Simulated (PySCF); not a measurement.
# CH₃Cl₅Si₂: NMR shifts at several levels of theory, part 1 of 2

How much do the NMR shifts of CH₃Cl₅Si₂ (`C[Si](Cl)(Cl)[Si](Cl)(Cl)Cl`) depend on the level of theory, and what does each level cost?

Programs: PySCF 2.14.0, with density-fitted response routines of our own. Each step states its level of theory. These are calculated values for one molecule in the gas phase, unless marked as measured. Atoms are numbered from 0 throughout.

**What was measured.**

From U. Herzog, Habilitationsschrift, TU Bergakademie Freiberg, 2002/2003, for a solution: ²⁹Si shift of Si4 against TMS -0.2 ppm; ²⁹Si shift of Si1 against TMS 14 ppm.

How close the calculation comes is told below.

## 1. The starting structure

11 atoms, charge 0, multiplicity 1; geometry from: GFN2-xTB.

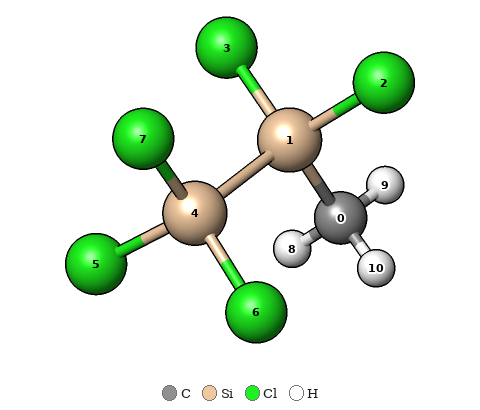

The starting geometry (carbon grey, silicon light orange, chlorine green, hydrogen white), atoms numbered; sticks join atoms by distance.

## 2. Optimising the geometry at PBE0-D3(BJ)/def2-SVP

The job: settings as JSON, then the geometry in Å.

```
{"job": {"xc": "PBE0", "basis": "def2-SVP", "d3": "d3bj", "grid": 1, "kind": "geom"}, "charge": 0, "multiplicity": 1}
C     -1.643204    -0.635516     0.190657
Si    -0.389301     0.781533    -0.019831
Cl    -0.850449     1.818893    -1.695231
Cl    -0.556340     2.035627     1.559969
Si     1.781672    -0.074798    -0.160663
Cl     2.288926    -1.008846     1.564289
Cl     1.891082    -1.453433    -1.641747
Cl     3.193893     1.326900    -0.527081
H     -1.448355    -1.202942     1.096543
H     -2.660928    -0.257153     0.252872
H     -1.601571    -1.327595    -0.645740
```

Log:

```text
step   0  E = -2918.22046078  max force = 0.030096
step   1  E = -2918.22470668  max force = 0.006817
step   2  E = -2918.22509798  max force = 0.004330
step   3  E = -2918.22516499  max force = 0.000686
step   4  E = -2918.22516850  max force = 0.000246
optimisation converged
```

It took 72 s on 1 thread, shared host.

Step by step:

```tsv
step	energy from step 0 (eV)	largest force component (eV/Å)
0	0.0000	1.5476
1	-0.1155	0.3505
2	-0.1262	0.2227
3	-0.1280	0.0353
4	-0.1281	0.0126
```

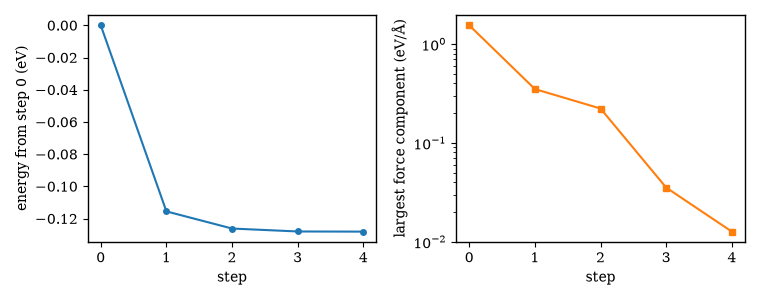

Energy and largest force along the relaxation.

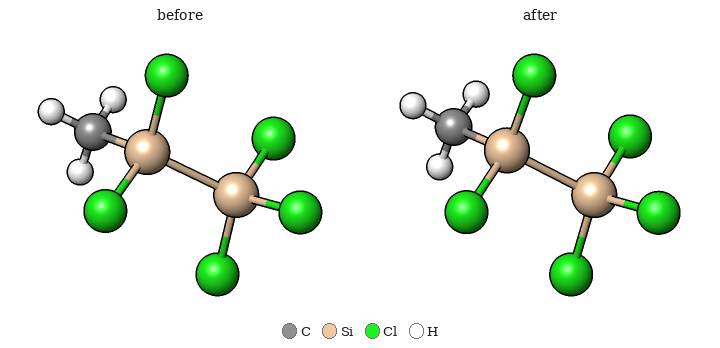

Before and after, at one scale.

Close pairs (by a distance rule), those that changed most:

```tsv
bond	before (Å)	after (Å)	change (Å)
C0–Si1	1.904	1.854	-0.050
Si1–Cl3	2.024	2.063	+0.039
Si1–Cl2	2.024	2.062	+0.038
Si4–Cl6	2.026	2.058	+0.032
Si4–Cl5	2.026	2.056	+0.030
Si4–Cl7	2.023	2.048	+0.025
C0–H10	1.086	1.101	+0.014
C0–H8	1.087	1.101	+0.014
```

The end geometry stands in the next job.

```tsv
at the end point	value
point group (found at 0.08 Å tolerance)	C1
rotational constants (GHz, main isotopes)	0.734, 0.494, 0.451
dipole moment (D)	2.01
```

## 3. Nuclear shieldings: HF/pcSseg-1

The job: settings as JSON, then the geometry in Å.

```
{"job": {"kind": "nmr", "xc": "HF", "basis": "pcSseg-1", "pop": false}, "charge": 0, "multiplicity": 1}
C     -2.019598    -0.212263     0.130862
Si    -0.749911     1.131670    -0.004854
Cl    -1.044225     2.213159    -1.735765
Cl    -0.859904     2.407181     1.613099
Si     1.409580     0.272617    -0.094829
Cl     1.831932    -0.678914     1.678274
Cl     1.463502    -1.129064    -1.600701
Cl     2.827461     1.704864    -0.458324
H     -1.850813    -0.798818     1.046654
H     -3.030532     0.220848     0.163667
H     -1.943120    -0.880136    -0.740607
```

Method: GIAO HF/pcSseg-1 NMR shielding, non-relativistic, gas phase.

Log:

```text
final grid: 109912 points
cycle   1  E = -2914.9281078675  dE =  1.135e+00  |g| = 6.636e-01  |ddm| = 3.155e+00
cycle   2  E = -2915.0317012419  dE = -1.036e-01  |g| = 4.064e-01  |ddm| = 1.286e+00
cycle   3  E = -2915.0773404343  dE = -4.564e-02  |g| = 5.317e-02  |ddm| = 5.086e-01
cycle   4  E = -2915.0789449764  dE = -1.605e-03  |g| = 1.071e-02  |ddm| = 1.181e-01
cycle   5  E = -2915.0790154519  dE = -7.048e-05  |g| = 2.855e-03  |ddm| = 2.523e-02
cycle   6  E = -2915.0790210938  dE = -5.642e-06  |g| = 1.011e-03  |ddm| = 7.998e-03
cycle   7  E = -2915.0790217595  dE = -6.657e-07  |g| = 2.945e-04  |ddm| = 2.804e-03
cycle   8  E = -2915.0790218187  dE = -5.914e-08  |g| = 6.570e-05  |ddm| = 9.024e-04
cycle   9  E = -2915.0790218214  dE = -2.689e-09  |g| = 1.664e-05  |ddm| = 1.871e-04
cycle  10  E = -2915.0790218215  dE = -1.910e-10  |g| = 4.592e-06  |ddm| = 5.078e-05
converged SCF energy = -2915.0790218215

GIAO shielding tensors (ppm)
atom      isotropic    diamagn.    paramagn.     s11        s22        s33       span
  0 C      187.052     255.633     -68.581    178.539    187.090    195.528     16.988
  1 Si     366.473     873.285    -506.813    334.946    361.320    403.152     68.207
  2 Cl     948.981    1147.476    -198.495    843.408    968.689   1034.845    191.437
  3 Cl     949.156    1147.405    -198.249    843.859    969.950   1033.657    189.798
  4 Si     371.368     871.652    -500.284    363.353    371.310    379.442     16.090
  5 Cl     888.193    1147.991    -259.799    773.853    879.985   1010.741    236.888
  6 Cl     887.444    1148.283    -260.839    772.510    879.178   1010.643    238.133
  7 Cl     896.866    1146.325    -249.459    785.889    884.416   1020.292    234.404
  8 H       31.036      30.980       0.057     26.324     29.124     37.662     11.338
  9 H       30.640      27.616       3.024     25.808     27.821     38.292     12.484
 10 H       30.961      30.996      -0.035     26.097     29.329     37.457     11.360
```

It took 20 s on 1 thread, shared host.

Shifts follow as δ = σ(reference) − σ, with reference shieldings (ppm) from runs at the same level and on the same kind of geometry: ¹H TMS 31.69, ¹³C TMS 190.8, ²⁹Si TMS 393.4, ³⁵Cl HCl 956. The references are single molecules in the gas phase. Atoms listed in one row are averaged.

```tsv
atoms	environment	σ (ppm)	δ (ppm)	measured
C0	methyl carbon bonded to Si	187.1	3.8	–
H8, H9, H10	hydrogen on a methyl carbon bonded to Si	30.88	0.81	–
Si1	silicon bonded to C, 2 Cl, Si	366.5	27.0	14.0
Si4	silicon bonded to 3 Cl, Si	371.4	22.1	-0.2
Cl5, Cl6, Cl7	chlorine bonded to Si	891	65	–
Cl2, Cl3	chlorine bonded to Si	949	7	–
```

Sources of the measured values: solution; U. Herzog, Habilitationsschrift, TU Bergakademie Freiberg, 2002/2003, against TMS.

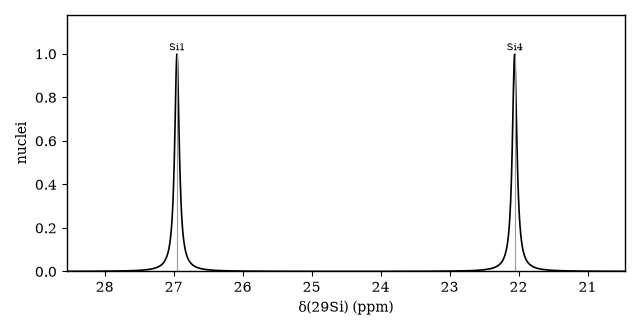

²⁹Si lines at the computed shifts, without couplings. Lines are broadened to a width of 0.08 ppm (Lorentzian).

## 4. Nuclear shieldings: BLYP/pcSseg-1

The job, as its differences from that of step 3:

```diff
@@ -1,2 +1,2 @@
-{"job": {"kind": "nmr", "xc": "HF", "basis": "pcSseg-1", "pop": false}, "charge": 0, "multiplicity": 1}
+{"job": {"kind": "nmr", "xc": "BLYP", "basis": "pcSseg-1", "pop": false}, "charge": 0, "multiplicity": 1}
 C     -2.019598    -0.212263     0.130862
```

Method: GIAO BLYP/pcSseg-1 NMR shielding, non-relativistic, gas phase.

Log:

```text
coarse grid: 14320 points
cycle   1  E = -2919.8642971311  dE =  7.720e-01  |g| = 7.015e-01  |ddm| = 3.364e+00
cycle   2  E = -2919.5528370780  dE =  3.115e-01  |g| = 1.304e+00  |ddm| = 2.227e+00
cycle   3  E = -2919.9895421611  dE = -4.367e-01  |g| = 1.501e-01  |ddm| = 1.584e+00
cycle   4  E = -2919.9949877003  dE = -5.446e-03  |g| = 5.979e-02  |ddm| = 2.319e-01
cycle   5  E = -2919.9958642706  dE = -8.766e-04  |g| = 2.185e-02  |ddm| = 8.371e-02
cycle   6  E = -2919.9959874152  dE = -1.231e-04  |g| = 2.913e-03  |ddm| = 2.769e-02
cycle   7  E = -2919.9959886402  dE = -1.225e-06  |g| = 1.788e-03  |ddm| = 5.847e-03
final grid: 109912 points
cycle   8  E = -2920.0305250272  dE = -1.597e-05  |g| = 8.007e-03  |ddm| = 2.335e-02
cycle   9  E = -2920.0304936285  dE =  3.140e-05  |g| = 1.359e-02  |ddm| = 2.329e-02
cycle  10  E = -2920.0305404990  dE = -4.687e-05  |g| = 1.417e-03  |ddm| = 1.586e-02
cycle  11  E = -2920.0305410169  dE = -5.179e-07  |g| = 4.816e-04  |ddm| = 2.382e-03
cycle  12  E = -2920.0305410756  dE = -5.867e-08  |g| = 1.304e-04  |ddm| = 6.811e-04
cycle  13  E = -2920.0305410793  dE = -3.728e-09  |g| = 1.653e-05  |ddm| = 1.407e-04
cycle  14  E = -2920.0305410793  dE = -5.230e-11  |g| = 6.619e-06  |ddm| = 2.353e-05
converged SCF energy = -2920.0305410793

GIAO shielding tensors (ppm)
atom      isotropic    diamagn.    paramagn.     s11        s22        s33       span
  0 C      167.627     253.640     -86.013    156.377    164.567    181.936     25.559
  1 Si     286.212     877.390    -591.178    242.415    291.510    324.712     82.297
  2 Cl     836.290    1148.088    -311.798    704.844    848.229    955.796    250.951
  3 Cl     836.995    1148.013    -311.018    704.599    850.322    956.064    251.464
  4 Si     292.053     876.050    -583.997    270.465    294.713    310.982     40.517
  5 Cl     754.601    1148.744    -394.143    612.971    729.835    920.995    308.024
  6 Cl     753.546    1149.037    -395.491    611.625    727.563    921.450    309.825
  7 Cl     767.057    1147.017    -379.960    627.997    737.892    935.281    307.284
  8 H       30.641      30.932      -0.291     26.584     29.188     36.151      9.567
  9 H       30.437      27.572       2.865     26.603     28.055     36.653     10.050
 10 H       30.564      30.966      -0.402     26.342     29.404     35.947      9.604
```

Run time: 32 s. Hardware: 1 thread, shared host.

In short: δ C0 7.7, Si1 37.2, Si4 31.4, Cl5 162, H8 0.81 ppm (means over like atoms).

## 5. Shielding tensors: PBE0/STO-3G

The job, as its differences from that of step 4:

```diff
@@ -1,2 +1,2 @@
-{"job": {"kind": "nmr", "xc": "BLYP", "basis": "pcSseg-1", "pop": false}, "charge": 0, "multiplicity": 1}
+{"job": {"kind": "nmr", "xc": "PBE0", "basis": "STO-3G", "pop": true}, "charge": 0, "multiplicity": 1}
 C     -2.019598    -0.212263     0.130862
```

Method: GIAO PBE0/STO-3G NMR shielding, non-relativistic, gas phase.

Log:

```text
coarse grid: 14320 points
cycle   1  E = -2886.9497145920  dE = -7.941e-01  |g| = 6.244e-01  |ddm| = 4.092e+00
cycle   2  E = -2886.9269767063  dE =  2.274e-02  |g| = 7.346e-01  |ddm| = 2.804e+00
cycle   3  E = -2887.1460646390  dE = -2.191e-01  |g| = 1.794e-02  |ddm| = 1.449e+00
cycle   4  E = -2887.1461350951  dE = -7.046e-05  |g| = 1.256e-02  |ddm| = 4.818e-02
cycle   5  E = -2887.1461878717  dE = -5.278e-05  |g| = 9.022e-04  |ddm| = 2.061e-02
cycle   6  E = -2887.1461881931  dE = -3.214e-07  |g| = 3.164e-04  |ddm| = 2.548e-03
final grid: 109912 points
cycle   7  E = -2887.0248799283  dE = -2.578e-06  |g| = 2.879e-03  |ddm| = 1.025e-02
cycle   8  E = -2887.0248801991  dE = -2.708e-07  |g| = 2.751e-03  |ddm| = 8.257e-03
cycle   9  E = -2887.0248826118  dE = -2.413e-06  |g| = 3.975e-05  |ddm| = 4.049e-03
cycle  10  E = -2887.0248826125  dE = -7.744e-10  |g| = 1.627e-05  |ddm| = 1.498e-04
converged SCF energy = -2887.0248826125

GIAO shielding tensors (ppm)
atom      isotropic    diamagn.    paramagn.     s11        s22        s33       span
  0 C      231.172     245.975     -14.803    230.718    230.919    231.878      1.159
  1 Si     492.000     867.724    -375.725    435.676    519.136    521.187     85.511
  2 Cl    1130.877    1128.746       2.130   1046.558   1141.181   1204.891    158.334
  3 Cl    1130.484    1128.678       1.805   1047.766   1140.494   1203.191    155.425
  4 Si     491.356     867.264    -375.908    446.927    506.526    520.616     73.688
  5 Cl    1094.439    1129.379     -34.941   1034.327   1099.160   1149.829    115.502
  6 Cl    1094.179    1129.638     -35.460   1034.919   1099.311   1148.306    113.387
  7 Cl    1097.792    1127.988     -30.197   1033.316   1104.025   1156.034    122.718
  8 H       31.502      30.032       1.471     25.500     29.422     39.585     14.085
  9 H       31.270      28.026       3.244     24.975     28.035     40.800     15.825
 10 H       31.450      30.028       1.423     25.299     29.639     39.413     14.114
```

Wall time 6.7 s (1 thread, shared host).

Key values: δ C0 3.5, Si4 26.2, Si1 25.6, Cl5 -70, H8 1.20 ppm (means over like atoms).

(Continued in part 2 of 2.)
